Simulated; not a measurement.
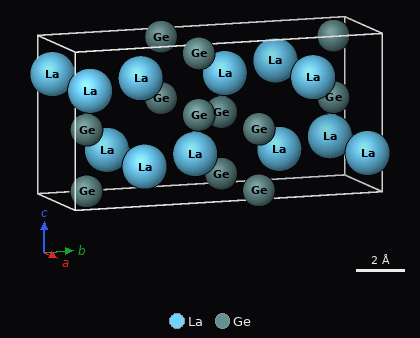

The structure as given in the input (spheres-only view of the cell 2 times as large as that of the calculation, set on its symmetry axes, seen slightly off an axis). An atom can appear more than once, as a periodic image.

## LaGe: single-point calculation

The run: single-point calculation of LaGe (Cmcm, 8 atoms in the cell). Method and program: DFT PBE, scalar-relativistic, plane waves, PAW, no spin polarisation.

The structure derives from an entry of the Crystallography Open Database.

## The input
```yaml
crystal:
  lattice:
    - [2.28707321, -6.90586748, 0.0]
    - [2.28707321, 6.90586748, 0.0]
    - [0.0, 0.0, 6.767409]
  atoms:
    - { symbol: La, position: [0.95173, 0.04827, 0.75] }
    - { symbol: La, position: [0.04827, 0.95173, 0.25] }
    - { symbol: La, position: [0.77435, 0.22565, 0.25] }
    - { symbol: La, position: [0.22565, 0.77435, 0.75] }
    - { symbol: Ge, position: [0.59794, 0.40206, 0.55572] }
    - { symbol: Ge, position: [0.40206, 0.59794, 0.05572] }
    - { symbol: Ge, position: [0.40206, 0.59794, 0.44428] }
    - { symbol: Ge, position: [0.59794, 0.40206, 0.94428] }
basis:
  ecutwfc: 420
kpoints:
  mp_grid: { grid: [4, 4, 4] }
hamiltonian:
  xc: pbe
scf:
  occupations: { method: gaussian, width: 0.1 }
output:
  forces: true
  stress: true
  eigenvalues: true
```

Run on 8 threads of Arm Neoverse V1, 24 GiB of memory available, shared host.

Run as:
```bash
dft run input.yaml --threads 8 --pin off --max-ram 14336MiB --backend cpu --events-out ev --progress --plain --runs-dir out
```

## What the program printed
```
Engine: dft, aarch64-unknown-linux-gnu
Pseudopotentials: kind: paw
Pseudopotential: La, paw, valence charge 11, recommended cutoff 420 eV (normal), La.paw
Pseudopotential: Ge, paw, valence charge 14, recommended cutoff 420 eV (normal), Ge.paw
Functional definition: PBE
  parameter kappa = 0.804
  parameter beta = 0.06672455060314922
  exchange = pbe_x(kappa = kappa, mu = beta*pi^2/3)
  correlation = pbe_c(beta = beta)
Crystal: 8 atoms, lattice volume = 213.772 Å³
Basis set: ecut = 420 eV, 4175 PW (Γ), exchange–correlation on 100×100×96 points (8 copies of the dense FFT grid, shifted against one another)
Bands: 60, of which v1, the nominal top of the filled ones, is band 50 counted from 1 (49 counted from 0)
Symmetry: 8 space group operations
Space group: Cmcm (ITA 63), of the structure as read, at distance tolerance 6.0e-5 Å
k-points: 21 of 64
Non-local potential: La, projectors of the file, l = 0: 3, l = 1: 2, l = 2: 2, l = 3: 3
Non-local potential: Ge, projectors of the file, l = 0: 2, l = 1: 2, l = 2: 3, l = 3: 1
PAW form: soft (Blöchl's): semilocal exchange-correlation on the pseudo side does not see the compensation charge
PAW one-centre angular grid: La, 590 points (default); XC on 64 Gauss nodes
PAW one-centre angular grid: Ge, 590 points (default); XC on 64 Gauss nodes
Initial density: superposition of atomic densities (neutral atoms: chi_scale 0, normalization atom), corrected by the library's trained network
Initial wavefunctions: pseudopotential atomic-orbital guess
Functional: x = pbe(κ = 0.804, μ = 0.2195149727645171), c = pbe(β = 0.06672455060314922)
SCF iter   1: F=—  HF=-42187.143754 eV  |F-HF|=—  |Δ(HF+E_count)|=         —  Δρ=3.19e-3  dr2=8.75e-2  ethr=1.77e-3  ⟨swp⟩=5.8  Hψ=4848  notcnv=0
preconditioner: auto → Kerker (q_TF=auto, 2.404 Å⁻¹)  [metal: Δε(μ)=0.099 eV  Ē_g=16.997 eV  σ=0.100 eV  W_gap=0.45  n_scr=52 (ndim 8)  ℏωp=24.4 eV  f_vac=0.000  D(μ)=6.44/eV (n_scr^D=44)]
SCF iter   2: F=—  HF=-42187.131560 eV  |F-HF|=—  |Δ(HF+E_count)|=   1.22e-2  Δρ=1.90e-3  dr2=2.95e-2  ethr=8.75e-5  ⟨swp⟩=2.7  Hψ=1772  notcnv=0  defer=79
SCF iter   3: F=—  HF=-42187.129272 eV  |F-HF|=—  |Δ(HF+E_count)|=   2.29e-3  Δρ=4.84e-4  dr2=7.27e-4  ethr=2.95e-5  ⟨swp⟩=2.2  Hψ=1766  notcnv=0  defer=79
SCF iter   4: F=—  HF=-42187.128949 eV  |F-HF|=—  |Δ(HF+E_count)|=   3.23e-4  Δρ=2.14e-4  dr2=1.88e-4  ethr=7.27e-7  ⟨swp⟩=2.7  Hψ=2421  notcnv=0  defer=79
SCF iter   5: F=—  HF=-42187.128913 eV  |F-HF|=—  |Δ(HF+E_count)|=   3.53e-5  Δρ=8.57e-5  dr2=2.31e-5  ethr=1.88e-7  ⟨swp⟩=2.0  Hψ=2149  notcnv=0  defer=79
SCF iter   6: F=—  HF=-42187.129008 eV  |F-HF|=—  |Δ(HF+E_count)|=   9.46e-5  Δρ=2.16e-5  dr2=1.48e-6  ethr=2.31e-8  ⟨swp⟩=2.4  Hψ=1978  notcnv=0  defer=80
SCF iter   7: F=-42187.129008 eV  HF=-42187.129008 eV  |F-HF|=6.32e-9  |Δ(HF+E_count)|=   8.30e-8  Δρ=5.64e-6  dr2=6.99e-8  ethr=1.00e-10  ⟨swp⟩=16.3  Hψ=7516  notcnv=0
SCF 1 converged in 7 iterations: F = -42187.129008 eV  dr2 = 6.99e-8
  greatest PAW one-centre occupation: 0.998 electrons in one spin orbital (limit 2), on the Ge atom at site 6 (counted from 0), in its partial waves of l = 2
```

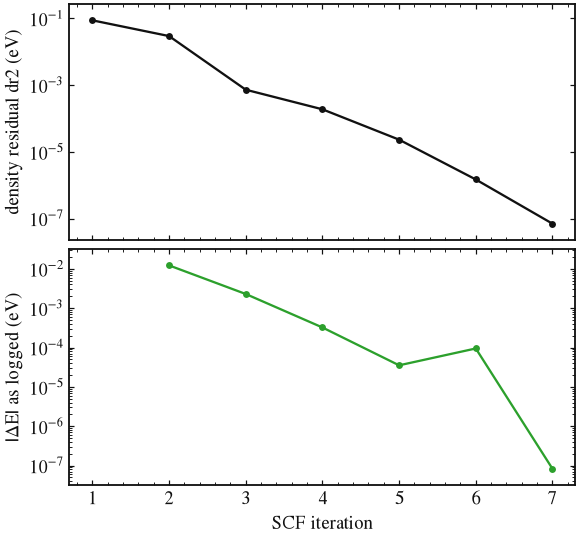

Convergence of the self-consistent field: density residual dr2 and size of the energy change against the SCF iteration. The residual falls at every step.

```
SCF converged after 7 iterations
Free energy (F): -42187.129008 eV
Harris-Foulkes:  -42187.129008 eV  (|F-HF|=6.32e-9)
Internal energy: -42187.095396 eV  (E = F + TS)
E sigma→0 (E₀):  -42187.112202 eV
Entropy (-TS):   -0.033612 eV (-4.201 meV/atom)
Fermi energy:    11.440687 eV
--- Per-component energies (eV) ---
  E_band       = -567.912303
  E_kinetic    = 1217.287984
  E_local      = -11388.256002  (includes V_loc(G=0)·N_el)
  E_nonlocal   = 2050.458846
  E_hartree    = 4952.598321
  E_xc         = -862.632611
  E_vxc        = -852.720238  (∫ρ·V_xc dr)
  E_paw        = -29741.361862  (= ΣΔE_a)
  E_vpaw       = -1499.888698  (= ΣTr[D̂ρ^β])
  E_aug_tail   = 0.001212  (compensation charges beyond the density's cutoff)
  E_ewald      = -8415.191283
  E_smearing   = -0.033612  (= −TS)
  E_closure    = -0.000000  (closes the sum)
  Σ components = -42187.129008   (vs F -42187.129008, Δ=0.00e0)
--- Forces (eV/Å), atoms counted from 1 ---
  atom   1  La     0.00000000    -0.02543452     0.00000000
  atom   2  La     0.00000000     0.02543452     0.00000000
  atom   3  La     0.00000000     0.01442739     0.00000000
  atom   4  La     0.00000000    -0.01442739     0.00000000
  atom   5  Ge    -0.00000000    -0.04274718    -0.02359638
  atom   6  Ge    -0.00000000     0.04274718    -0.02359638
  atom   7  Ge    -0.00000000     0.04274718     0.02359638
  atom   8  Ge    -0.00000000    -0.04274718     0.02359638
  max |Σ_I F_I| component: 2.08e-17 eV/Å
--- Stress (GPa, compression-positive) ---
        0.849751       0.000000       0.000000
        0.000000       0.696314       0.000000
        0.000000       0.000000       0.507388
  P = ⅓ Tr σ = 0.6845 GPa (6.845 kbar)
--- Band table (eV; the first three rows and the last of 21) ---
  k-point 0: bands = ["-21.2056", "-21.1259", "-21.1086", "-21.0520", "-12.6974", "-12.6827", "-12.6414", "-12.6372", "-12.6224", "-12.6103", "-12.6029", "-12.6015", "-12.5797", "-12.5717", "-12.5675", "-12.5668", "-12.5524", "-12.5500", "-12.5411", "-12.5348", "-12.5341", "-12.5310", "-12.5149", "-12.5107", "-5.4861", "-5.4021", "-5.2374", "-5.0074", "-4.9447", "-4.9194", "-4.7570", "-4.7241", "-4.6517", "-4.5869", "-4.5225", "-4.5082", "1.3927", "3.3078", "4.1745", "5.1614", "7.6013", "7.6551", "9.5029", "9.5745", "9.8524", "10.1121", "10.1701", "10.5657", "10.6752", "11.3035", "11.6671", "12.0759", "12.4464", "12.4988", "12.7251", "12.7268", "12.9024", "12.9030", "12.9071", "13.2481"]
  k-point 1: bands = ["-21.1928", "-21.1361", "-21.1017", "-21.0620", "-12.6936", "-12.6822", "-12.6468", "-12.6455", "-12.6096", "-12.6085", "-12.6028", "-12.5975", "-12.5790", "-12.5738", "-12.5707", "-12.5699", "-12.5516", "-12.5496", "-12.5402", "-12.5354", "-12.5350", "-12.5329", "-12.5144", "-12.5115", "-5.4812", "-5.3013", "-5.2827", "-4.9301", "-4.9242", "-4.9008", "-4.7755", "-4.7467", "-4.7105", "-4.6570", "-4.5373", "-4.5241", "1.6263", "2.9401", "4.2463", "4.8963", "8.0159", "8.2552", "9.4058", "9.6595", "9.6639", "9.6993", "10.5593", "10.6395", "10.8586", "11.2105", "11.7040", "11.7597", "12.1217", "12.3993", "12.5628", "12.5785", "12.7453", "13.0913", "13.0917", "13.2294"]
  k-point 2: bands = ["-21.1631", "-21.1631", "-21.0834", "-21.0834", "-12.6857", "-12.6857", "-12.6511", "-12.6511", "-12.6047", "-12.6047", "-12.5957", "-12.5957", "-12.5767", "-12.5767", "-12.5753", "-12.5753", "-12.5500", "-12.5500", "-12.5370", "-12.5370", "-12.5359", "-12.5359", "-12.5131", "-12.5131", "-5.4162", "-5.4162", "-4.9954", "-4.9954", "-4.8865", "-4.8865", "-4.7881", "-4.7881", "-4.7825", "-4.7825", "-4.5286", "-4.5286", "2.2258", "2.2258", "4.4942", "4.4942", "8.8579", "8.8579", "9.4150", "9.4150", "9.4243", "9.4243", "10.5819", "10.5819", "10.9997", "10.9997", "11.7014", "11.7014", "12.1497", "12.1497", "12.7127", "12.7127", "12.8480", "12.8480", "13.0576", "13.0576"]
  k-point 20: bands = ["-21.1361", "-21.1361", "-21.1109", "-21.1109", "-12.6856", "-12.6856", "-12.6515", "-12.6515", "-12.6049", "-12.6049", "-12.5965", "-12.5965", "-12.5756", "-12.5756", "-12.5756", "-12.5756", "-12.5497", "-12.5497", "-12.5369", "-12.5369", "-12.5358", "-12.5358", "-12.5132", "-12.5132", "-5.2145", "-5.2145", "-5.0030", "-5.0030", "-4.9456", "-4.9456", "-4.8235", "-4.8235", "-4.7255", "-4.7255", "-4.7182", "-4.7182", "2.3423", "2.3423", "4.3514", "4.3514", "9.0730", "9.0730", "9.2887", "9.2887", "9.5938", "9.5938", "10.7954", "10.7954", "10.7974", "10.7974", "10.8882", "10.8882", "12.2831", "12.2831", "13.0172", "13.0172", "13.0755", "13.0755", "13.2200", "13.2200"]
```

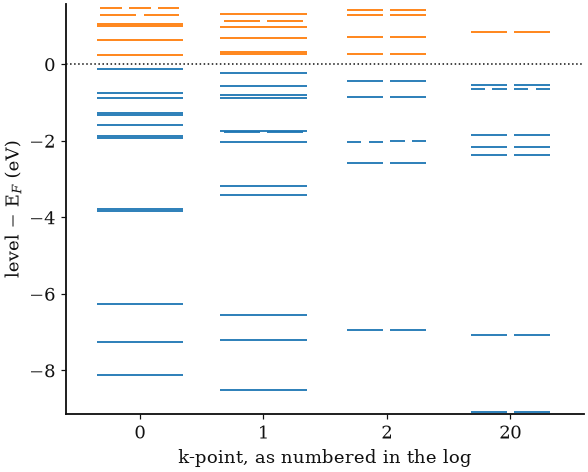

Kohn–Sham levels near the Fermi level (dotted) at the few k-points that the log prints; levels within 0.02 eV of each other stand side by side. The system is metallic on the full mesh.

## Summary

```csv
quantity,value
outcome,converged
space group (tolerance 0.01 Å),Cmcm (63)
electrons treated,100
free energy,−42187.1290 eV
Fermi energy,11.441 eV
gap on the k-point mesh,none (metallic)
pressure,0.68 GPa
largest force (length of the vector),0.049 eV/Å
wall time,3.1 s (CPU time 23 s)
peak memory,1.1 GiB
```
